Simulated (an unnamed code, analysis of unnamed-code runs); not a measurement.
## Ca_B in BN (F-43m): charge-transition levels and formation energies

Wanted: the transition levels of a substitutional impurity in BN (F-43m), from a cell of 64 host atoms with 1 B taken out and 1 Ca put in.

Program: the unnamed code. Level of theory: place-levels on r2SCAN runs: charge-transition levels and formation energies with image-charge correction and potential alignment at the atomic sites. Results are calculated unless marked as measured.

## Step 1: The starting structure

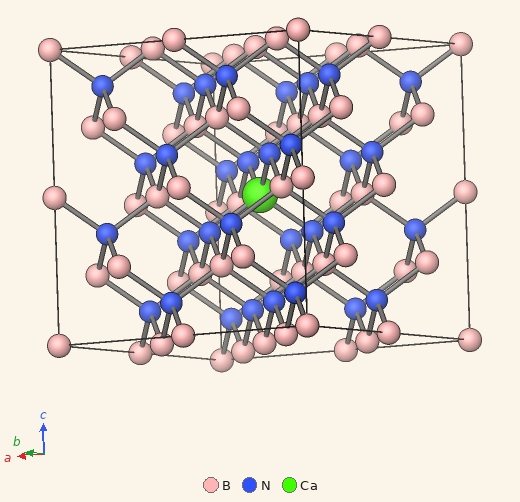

Start, viewed from a free direction; boron pink, nitrogen blue, calcium green. Bonds to atoms that aren't drawn are left out. Some periodic images of atoms are drawn too.

The cell holds 64 atoms: 31 B, 32 N and 1 Ca. Cell: a = 7.219 Å, b = 7.219 Å, c = 7.219 Å, α = 90.0°, β = 90.0°, γ = 90.0°. It derives from BN (space group F-43m). Nearest the centre at fractional (0.500, 0.500, 0.500): Ca57 at 0.00 Å, N46 at 1.56 Å, N53 at 1.56 Å, N8 at 1.56 Å, N31 at 1.56 Å, B19 at 2.55 Å, B60 at 2.55 Å, B42 at 2.55 Å.

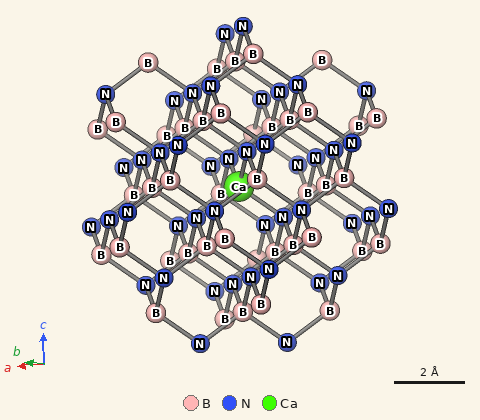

The atoms within 5 Å of the centre.

As a file:

```xyz
64
Lattice="7.2195 0.0000 0.0000 0.0000 0.0000 -7.2195 0.0000 7.2195 0.0000" Properties=species:S:1:pos:R:3 pbc="T T T"
B     0.0000    0.0000    0.0000
B     0.0000    1.8049   -1.8049
B     1.8049    1.8049    0.0000
B     1.8049    0.0000   -1.8049
N     0.9024    2.7073   -0.9024
N     0.9024    0.9024   -2.7073
N     2.7073    0.9024   -0.9024
N     2.7073    2.7073   -2.7073
B     0.0000    3.6097    0.0000
B     0.0000    5.4146   -1.8049
B     1.8049    5.4146    0.0000
B     1.8049    3.6097   -1.8049
N     0.9024    6.3170   -0.9024
N     0.9024    4.5122   -2.7073
N     2.7073    4.5122   -0.9024
N     2.7073    6.3170   -2.7073
B     0.0000    0.0000   -3.6097
B     0.0000    1.8049   -5.4146
B     1.8049    1.8049   -3.6097
B     1.8049    0.0000   -5.4146
N     0.9024    2.7073   -4.5122
N     0.9024    0.9024   -6.3170
N     2.7073    0.9024   -4.5122
N     2.7073    2.7073   -6.3170
B     0.0000    3.6097   -3.6097
B     0.0000    5.4146   -5.4146
B     1.8049    5.4146   -3.6097
B     1.8049    3.6097   -5.4146
N     0.9024    6.3170   -4.5122
N     0.9024    4.5122   -6.3170
N     2.7073    4.5122   -4.5122
N     2.7073    6.3170   -6.3170
B     3.6097    0.0000    0.0000
B     3.6097    1.8049   -1.8049
B     5.4146    1.8049    0.0000
B     5.4146    0.0000   -1.8049
N     4.5122    2.7073   -0.9024
N     4.5122    0.9024   -2.7073
N     6.3170    0.9024   -0.9024
N     6.3170    2.7073   -2.7073
B     3.6097    3.6097    0.0000
B     3.6097    5.4146   -1.8049
B     5.4146    5.4146    0.0000
B     5.4146    3.6097   -1.8049
N     4.5122    6.3170   -0.9024
N     4.5122    4.5122   -2.7073
N     6.3170    4.5122   -0.9024
N     6.3170    6.3170   -2.7073
B     3.6097    0.0000   -3.6097
B     3.6097    1.8049   -5.4146
B     5.4146    1.8049   -3.6097
B     5.4146    0.0000   -5.4146
N     4.5122    2.7073   -4.5122
N     4.5122    0.9024   -6.3170
N     6.3170    0.9024   -4.5122
N     6.3170    2.7073   -6.3170
Ca    3.6097    3.6097   -3.6097
B     3.6097    5.4146   -5.4146
B     5.4146    5.4146   -3.6097
B     5.4146    3.6097   -5.4146
N     4.5122    6.3170   -4.5122
N     4.5122    4.5122   -6.3170
N     6.3170    4.5122   -4.5122
N     6.3170    6.3170   -6.3170
```

The host's dielectric constants go in as inputs: 4.61 for the electrons alone, 6.79 with the ions, computed on the host (DFPT, PBEsol, on the LDA cell), and a cell off the functional's own equilibrium shifts the ionic part.

The cell's shortest repeat is 7.2 Å.

## Step 2: Charge states

A transition level is the Fermi level at which two charge states cost the same, so each charge needs its own total energy, at its own relaxed structure.

Random displacements of about 0.05 Å break the site symmetry at the start, so that the relaxation can reach a distorted minimum if there is one. Forces are taken at the zone centre alone. The cell holds 1 electron more than the neutral one, with a uniform background that keeps it neutral on the whole.

The sampling was tested on the host first: at the k-points planned (1x1x1 Gamma-centred) its energy lies 0.041 eV an atom from the dense-mesh value, so the final energies take a denser sampling.

One state's input; the others differ in charge, spin, start and seed, and in occupations where the table says so.

Contents of qm1.relax_smeared/input.yaml:

```yaml
crystal:
  lattice:
    - [7.21946078, 0.0, 0.0]
    - [0.0, 0.0, -7.21946078]
    - [0.0, 7.21946078, 0.0]
  atoms:
    - { symbol: B, position: [0.0, 0.0, 0.0] }
    - { symbol: B, position: [0.0, 0.25, 0.25] }
    - { symbol: B, position: [0.25, 0.0, 0.25] }
    - { symbol: B, position: [0.25, 0.25, 0.0] }
    - { symbol: "N", position: [0.125, 0.125, 0.375] }
    - { symbol: "N", position: [0.125, 0.375, 0.125] }
    - { symbol: "N", position: [0.375, 0.125, 0.125] }
    - { symbol: "N", position: [0.375, 0.375, 0.375] }
    - { symbol: B, position: [0.0, 0.0, 0.5] }
    - { symbol: B, position: [0.0, 0.25, 0.75] }
    - { symbol: B, position: [0.25, 0.0, 0.75] }
    - { symbol: B, position: [0.25, 0.25, 0.5] }
    - { symbol: "N", position: [0.125, 0.125, 0.875] }
    - { symbol: "N", position: [0.125, 0.375, 0.625] }
    - { symbol: "N", position: [0.375, 0.125, 0.625] }
    - { symbol: "N", position: [0.375, 0.375, 0.875] }
    - { symbol: B, position: [0.0, 0.5, 0.0] }
    - { symbol: B, position: [0.0, 0.75, 0.25] }
    - { symbol: B, position: [0.25, 0.5, 0.25] }
    - { symbol: B, position: [0.25, 0.75, 0.0] }
    - { symbol: "N", position: [0.125, 0.625, 0.375] }
    - { symbol: "N", position: [0.125, 0.875, 0.125] }
    - { symbol: "N", position: [0.375, 0.625, 0.125] }
    - { symbol: "N", position: [0.375, 0.875, 0.375] }
    - { symbol: B, position: [0.0, 0.5, 0.5] }
    - { symbol: B, position: [0.0, 0.75, 0.75] }
    - { symbol: B, position: [0.25, 0.5, 0.75] }
    - { symbol: B, position: [0.25, 0.75, 0.5] }
    - { symbol: "N", position: [0.125, 0.625, 0.875] }
    - { symbol: "N", position: [0.125, 0.875, 0.625] }
    - { symbol: "N", position: [0.375, 0.625, 0.625] }
    - { symbol: "N", position: [0.375, 0.875, 0.875] }
    - { symbol: B, position: [0.5, 0.0, 0.0] }
    - { symbol: B, position: [0.5, 0.25, 0.25] }
    - { symbol: B, position: [0.75, 0.0, 0.25] }
    - { symbol: B, position: [0.75, 0.25, 0.0] }
    - { symbol: "N", position: [0.625, 0.125, 0.375] }
    - { symbol: "N", position: [0.625, 0.375, 0.125] }
    - { symbol: "N", position: [0.875, 0.125, 0.125] }
    - { symbol: "N", position: [0.875, 0.375, 0.375] }
    - { symbol: B, position: [0.5, 0.0, 0.5] }
    - { symbol: B, position: [0.5, 0.25, 0.75] }
    - { symbol: B, position: [0.75, 0.0, 0.75] }
    - { symbol: B, position: [0.75, 0.25, 0.5] }
    - { symbol: "N", position: [0.625, 0.125, 0.875] }
    - { symbol: "N", position: [0.625, 0.375, 0.625] }
    - { symbol: "N", position: [0.875, 0.125, 0.625] }
    - { symbol: "N", position: [0.875, 0.375, 0.875] }
    - { symbol: B, position: [0.5, 0.5, 0.0] }
    - { symbol: B, position: [0.5, 0.75, 0.25] }
    - { symbol: B, position: [0.75, 0.5, 0.25] }
    - { symbol: B, position: [0.75, 0.75, 0.0] }
    - { symbol: "N", position: [0.625, 0.625, 0.375] }
    - { symbol: "N", position: [0.625, 0.875, 0.125] }
    - { symbol: "N", position: [0.875, 0.625, 0.125] }
    - { symbol: "N", position: [0.875, 0.875, 0.375] }
    - { symbol: Ca, position: [0.5, 0.5, 0.5] }
    - { symbol: B, position: [0.5, 0.75, 0.75] }
    - { symbol: B, position: [0.75, 0.5, 0.75] }
    - { symbol: B, position: [0.75, 0.75, 0.5] }
    - { symbol: "N", position: [0.625, 0.625, 0.875] }
    - { symbol: "N", position: [0.625, 0.875, 0.625] }
    - { symbol: "N", position: [0.875, 0.625, 0.625] }
    - { symbol: "N", position: [0.875, 0.875, 0.875] }
  host:
    repeats: [2, 2, 2]
    atoms:
      - { symbol: B, position: [0.0, 0.0, 0.0] }
      - { symbol: B, position: [0.0, 0.5, 0.5] }
      # ... 6 more atoms of the perfect host
total_charge: -1
basis:
  ecutwfc: 500
  xc_grid: 2
hamiltonian:
  xc: r2scan
kpoints:
  mp_grid: { grid: [1, 1, 1] }
scf:
  occupations: { method: fermi_dirac, width: 0.01 }
  max_iter: 100
output:
  forces: true
  charged_corrections:
    epsilon: 4.61
    static_epsilon: 6.79
    defect_position: [0.5, 0.5, 0.5]
relax:
  f_tol: 0.01
  max_steps: 80
  random_displacement: { amplitude: 0.05, seed: 5458 }
checkpoint:
  write: "../qm1.relax_smeared.run"
  compress: false
  write_wavefunctions: true
  write_every: 100000
```

The run is started by

```console
$ dft run input.yaml --threads 4 --pin off --max-ram 8478MiB --backend cpu --events-out ev --progress --plain --runs-dir out
```

The relaxed structure is kept and the sampling changed to a 2×2×2 shifted mesh.

The run of this state that the levels use, under r2SCAN:

Contents of qm1.point/input.yaml:

```yaml
crystal:
  checkpoint: "../qm1.relax_smeared.run"
  host: checkpoint
total_charge: -1
basis:
  ecutwfc: 500
  xc_grid: 2
hamiltonian:
  xc: r2scan
kpoints:
  mp_grid: { grid: [2, 2, 2], shift: [0.5, 0.5, 0.5] }
scf:
  occupations: { method: fermi_dirac, width: 0.01 }
  max_iter: 100
output:
  forces: true
  eigenvalues: true
  charged_corrections:
    epsilon: 4.61
    static_epsilon: 6.79
    defect_position: [0.5, 0.5, 0.5]
  eigenstates: { localisation: true }
  populations: true
  band_densities: [{ bands: [v1, v1] }, { bands: [c1, c1] }]
  write_density: true
  write_potential: true
  volumetric_format: npy
  elf: true
checkpoint:
  read: "../qm1.relax_smeared.run"
  write: "../qm1.point.run"
  compress: false
  write_wavefunctions: false
  write_every: 100000
```

Relaxations under r2SCAN at the zone centre alone; times on 4 threads of Arm Neoverse V2, shared host:

| charge | moment (μB) | occupations | outcome | steps | largest displacement against the far atoms (Å) | time |
| --- | --- | --- | --- | --- | --- | --- |
| 0 | 1 | fermi-dirac | converged | 17 | 0.51 | 4 min |
| −1 | 0 | fermi-dirac | converged | 6 | 0.38 | 40 s |

Single points under r2SCAN at a 2×2×2 shifted mesh; times on 4 threads of Arm Neoverse V2, shared host:

| charge | moment (μB) | occupations | outcome | time |
| --- | --- | --- | --- | --- |
| 0 | 1 | fermi-dirac | converged | 1.9 min |
| −1 | 0 | fermi-dirac | converged | 32 s |

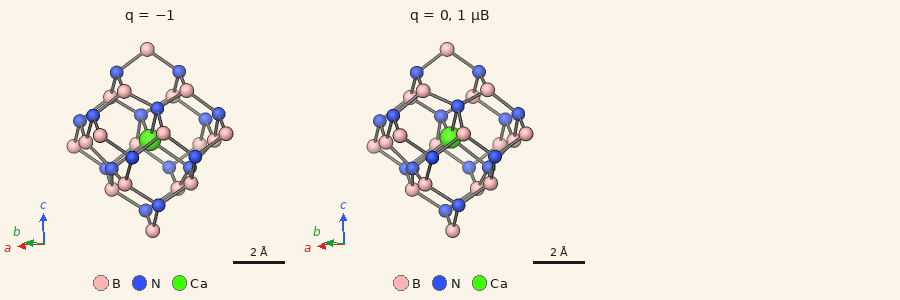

The structures near the centre after relaxation with r2SCAN, by charge.

Distances (Å) from Ca57 to the nearest atoms after relaxation with r2SCAN:

| charge | moment (μB) | 1. | 2. | 3. | 4. | 5. | 6. |
| --- | --- | --- | --- | --- | --- | --- | --- |
| −1 | 0 | N 1.94 | N 1.94 | N 1.94 | N 1.94 | B 2.61 | B 2.61 |
| 0 | 1 | N 1.92 | N 1.96 | N 1.96 | N 1.96 | B 2.52 | B 2.52 |

## Step 3: Placing the levels, r2SCAN

A charged cell interacts with its images and the background, and its potential has another zero than the host's. place-levels removes the first by a point-charge model, screened by the static dielectric constant since the ions have relaxed around the charge, and the second by comparing potentials at atoms far from the defect.

The host is a run of the defect-free crystal in the same cutoffs, grids and k-points, so that basis and sampling errors cancel in part in the differences. The host is run in a cell of 8 atoms on a matching mesh. Its band edges are searched through the zone by a band path, so the gap is smaller than, or equal to, that on the mesh. Chemical potentials are energies per atom of B (alpha-rhombohedral (B12)) and Ca (fcc), run with the same functional and cutoff.

Contents of levels.point.yaml:

```yaml
host:
  run: host.point.run
states: [q0_M1.point.run, qm1.point.run]
geometry_from:
  q0_M1.point.run: q0_M1.relax_smeared.run
  qm1.point.run: qm1.relax_smeared.run
chemical_potentials:
  B:
    energy: -156.553983
    dataset: "<sha256 of the dataset>"
  Ca:
    energy: -1821.672321
    dataset: <sha256 of the dataset>
epsilon: 4.61
static_epsilon: 6.79
vertical:
  - { from: qm1.point.run, to: qm1.point_neutral.run }
```

The run is started by

```console
$ dft place-levels levels.point.yaml -- --threads 4 --pin off --max-ram 8478MiB
```

Numbers of over 12 decimals in the logs are rounded to 6 here.

What it wrote:

```text
[... repeated set-up lines and file paths are left out, and long positions are rounded to six places ...]
(0/-1) 1.173 eV above the valence edge, 3.830 eV under the conduction edge
formation energy of charge 0: +11.703 eV with the Fermi level at the valence edge
formation energy of charge -1: +12.875 eV with the Fermi level at the valence edge
vertical -1 to 0: no energy, since no alignment is typed
  the change from vertical[0].from (qm1.point.run) to vertical[0].to (qm1.point_neutral.run): by its potential at epsilon 4.61 it stands at 0.501 0.500 0.501, with an rms radius of about 2.9 Å (1.7 1.7 1.7 Å across the planes of the cell's vectors); [...]
  edges by r2scan, gap 5.003 eV; the host is sampled to repeats of 20.42 Å
  the defect's cells are sampled to repeats of 20.42 Å, like sampling
  charge 0: +0.000 eV for its dipole among its images, +0.000 omitted
  charge -1: -19049.3753 eV with its correction of -0.122 eV, at epsilon 6.79, aligned at sites: +0.5388 eV, mean over 35 atomic sites at or beyond 3.61 Å from the defect at [0.5000, 0.5000, 0.5000], with +0.000000 for the charge's moments and without [...]
  of states[0] (q0_M1.point.run): its alignment with the host at atomic sites is doubtful: the mean over the far sites moves by -0.1218 eV from their farther parts to their nearer, more than 0.05 eV. [...]
  of states[1] (qm1.point.run): it parts from the run at its places by a charge that spreads by about 1.7 Å along one vector (1.3 Å or more is wide), by its potential at epsilon 4.61, taken for that of held ions (one typed too small widens it), where the cell [...]
  of vertical[0].from (qm1.point.run): it parts from the run at its places by a charge that spreads by about 1.7 Å along one vector (1.3 Å or more is wide), by its potential at epsilon 4.61, taken for that of held ions (one typed too small widens it), where [...]
  vertical[0].to (qm1.point_neutral.run): levels filled in part (TS 0.014 eV): its energy is of no whole electron's
  of vertical[0].to (qm1.point_neutral.run): stability_check_not_made
```

The job ended after 0.26 s (4 threads of Arm Neoverse V2, shared host).

Levels between the charges placed, in eV above the valence top:

|  | gap (eV) | (0/−1) |
| --- | --- | --- |
| r2SCAN | 5.00 | 1.17 |

Corrections by state:

| charge | moment (μB) | image terms and alignment (eV) | band filling (eV) | ε used | over the lowest of its charge, as the program ranks them, band filling apart (eV) |
| --- | --- | --- | --- | --- | --- |
| 0 | 1.0 | 0.000 | - | - | 0.000 |
| −1 | 0.0 | -0.122 | - | 6.79 | 0.000 |

The charged structures listed were also run neutral, and place-levels reads from each pair, by the potential or the spins, how wide the charge is by which they differ; that can be the carrier of either run.

| charge | rms radius (Å) | spread where it is widest against the cell (Å) | wide from (Å) | reading |
| --- | --- | --- | --- | --- |
| −1 | 2.9 | 1.69 | 1.25 | wide |

The neutral runs of these pairs need not share the spin of the lowest neutral state, and very wide values only mean spread over the cell.

From the program's caveats on the states, each cut to its opening words:

- charge 0 (1 μB): its alignment with the host at atomic sites is doubtful: the mean over the far sites moves by -0.1218 eV from their farther parts to their nearer, more than [...]
- charge 0 (1 μB): flagged: stability check not made
- charge −1: it parts from the run at its places by a charge that spreads by about 1.7 Å along one vector (1.3 Å or more is wide), by its potential at epsilon 4.61, taken [...]
- charge −1: its alignment with the host at atomic sites is doubtful: the mean over the far sites moves by -0.1554 eV from their farther parts to their nearer, more than [...]

Chemical potentials of the elements' reference phases, run alike. Formation energy by charge state (elemental references; gap 5.00 eV):

| charge | at valence top (eV) | at conduction bottom (eV) | correction included (eV) |
| --- | --- | --- | --- |
| 0 | 11.70 | 11.70 | 0.00 |
| −1 | 12.88 | 7.87 | -0.12 |

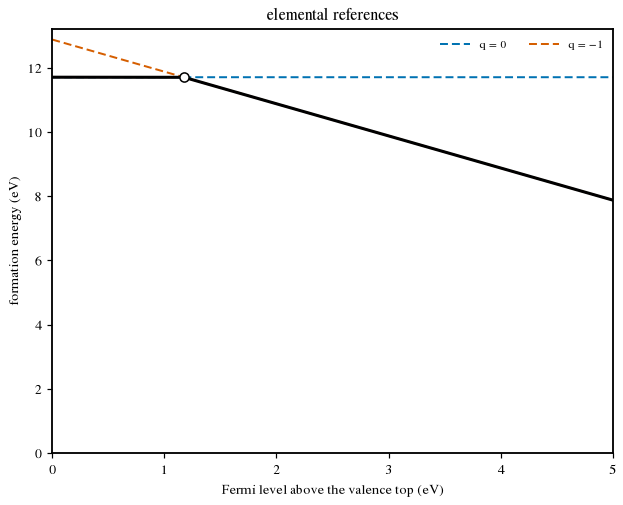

Formation energy against Fermi level; the thick line follows the lowest charge state and circles mark the transition levels.

The charge transition levels (eV, zero at the valence-band top of the host):

|  | conduction bottom | valence top |
| --- | --- | --- |
| Ca_B | 5.00 | 0.00 |

|  | level | energy (eV) |
| --- | --- | --- |
| Ca_B | (0/−1) | 1.17 |

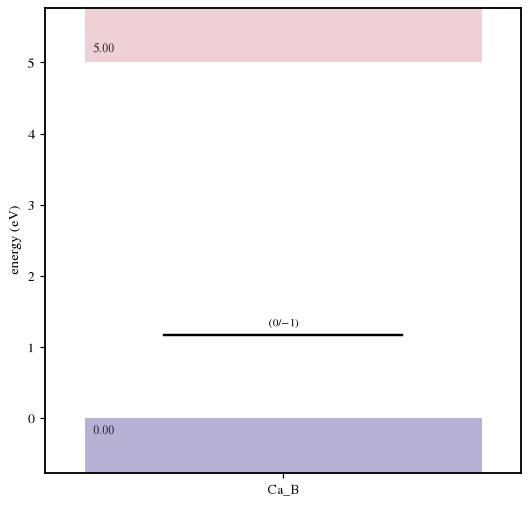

Charge transition levels. Shaded: valence and conduction bands.

## Step 4: Effect of the sampling

The relaxations' own energies give the levels at their sampling, for comparison.

Contents of levels.relax_mesh.yaml:

```yaml
host:
  run: host.relax.run
states: [q0_M1.relax_smeared.run, qm1.relax_smeared.run]
chemical_potentials:
  B:
    energy: -156.553983
    dataset: "<sha256 of the dataset>"
  Ca:
    energy: -1821.672321
    dataset: <sha256 of the dataset>
```

The run is started by

```console
$ dft place-levels levels.relax_mesh.yaml -- --threads 4 --pin off --max-ram 8478MiB
```

What it wrote:

```text
(0/-1) 1.120 eV above the valence edge, 3.854 eV under the conduction edge
formation energy of charge 0: +11.021 eV with the Fermi level at the valence edge
formation energy of charge -1: +12.141 eV with the Fermi level at the valence edge
  edges by r2scan, gap 4.974 eV; the host is sampled to repeats of 7.22 Å
[... the lines on each state left out ...]
```

Elapsed: 0.1 s, on 4 threads.

Levels between neighbouring charges, in eV above the valence top:

|  | gap (eV) | (0/−1) |
| --- | --- | --- |
| the zone centre alone | 4.97 | 1.12 |
| a 2×2×2 shifted mesh | 5.00 | 1.17 |

Going from the zone centre alone to a 2×2×2 shifted mesh moves the levels that carry no band-filling term by up to 0.05 eV and formation energies against the elements by up to 0.73 eV.

## Step 5: Summary of results

| Item | Value |
| --- | --- |
| gap of the host | 5.00 eV (r2SCAN) |
| level (0/minus 1) | 1.17 eV above the valence top |
| lowest of the charges placed, just above the valence top (0.02 eV) | 0 |
| lowest of the charges placed, just below the conduction bottom (0.02 eV) | −1 |
| lowest formation energy at mid-gap of the charges run, elemental references | 10.37 eV |

Of the charges placed (−1 and 0), the lowest changes at 1.17 eV (0/−1) above the valence top, in a gap of 5.00 eV. Charges above 0 and below −1 were not placed, so these runs say nothing of levels that involve them. States placed: 0 at 1 μB; −1 at 0 μB. Other spin states or structures, where not listed, weren't placed. Ca is taken at its element; compounds, which aren't counted here, bound the chemical potentials and would shift these formation energies. Going from the zone centre alone to a 2×2×2 shifted mesh moves the levels that carry no band-filling term by up to 0.05 eV and formation energies against the elements by up to 0.73 eV. The program doubts the alignment of potentials for at least one state, a sign that the cell is small. Keep in mind: the images are only 7.2 Å apart; r2SCAN makes the gap too small and tends to spread out bound carriers; where a gas molecule sets a chemical potential or the host's formation energy, its binding is uncorrected; force components of up to 0.19 eV/Å remain in a run at the final settings.

[Logs are printed without paths, hosts, clocks, repeated set-up lines and the standing remarks that a program may print on its own settings, such as how far it seeks lower states.]

[Hosts, paths, dates, database ids (printed as entryN), source tags and the programs' standing remarks are cut or masked in the printed files.]

[Where a table of states has a column of steps, it counts the stored structures, which are thinned; the runs took as many ionic steps or more.]

[A defect's name tells the site on which it was built; relaxed atoms can leave that site.]

[For some hosts the program warned that the k-mesh of the response run may be too coarse for force constants and the static dielectric constant; such warnings are not shown here.]
